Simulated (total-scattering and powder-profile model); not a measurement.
# Reading crystallite size from peak widths: Li₂MnO₂F

Li₂MnO₂F (space group Cc, No. 9), a = 5.169 Å, b = 8.935 Å, c = 5.161 Å and β = 110.5° (computed by DFT). The lines were simulated for Cu Kα₁ and Kα₂ radiation with everything equal but the crystallites: large ones, ones of 12 nm and 8 nm, and ones with a microstrain of 0.4 %. The left panel shows the shape that the simulation gives one line, without its neighbours; the right one shows the widths of all lines. All widths are those of the Kα₁ line alone; the Kα₂ line beside it widens the peak that is measured.

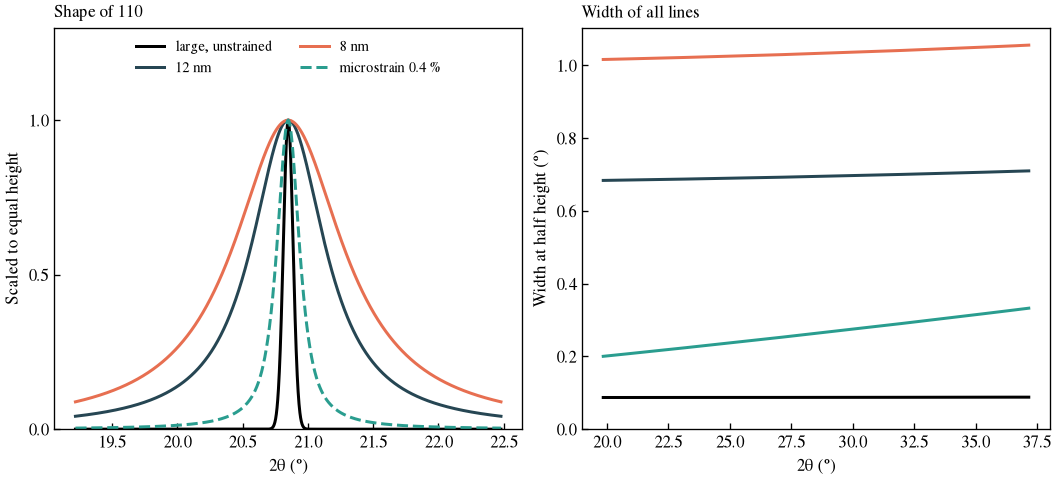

(110) at 20.8° is 0.087° wide for large, unstrained crystallites, which is the instrument's share, and 1.018° for crystallites of 8 nm. Scherrer's formula D = 0.9λ/(β cos θ), with the difference of 0.931° as β, gives 8.7 nm against the 8 nm put in; the two widths don't simply add, since the instrument's part is Gaussian and that of the size Lorentzian. Microstrain, a spread of the lattice constants, broadens lines by 4ε tan θ and so acts most at high angles (0.200° to 0.333° wide over this range at 0.4 %), while the size broadens them by 1/cos θ, nearly evenly at low angles. That difference tells the two apart. The run says nothing on whether this crystal structure is the stable one.
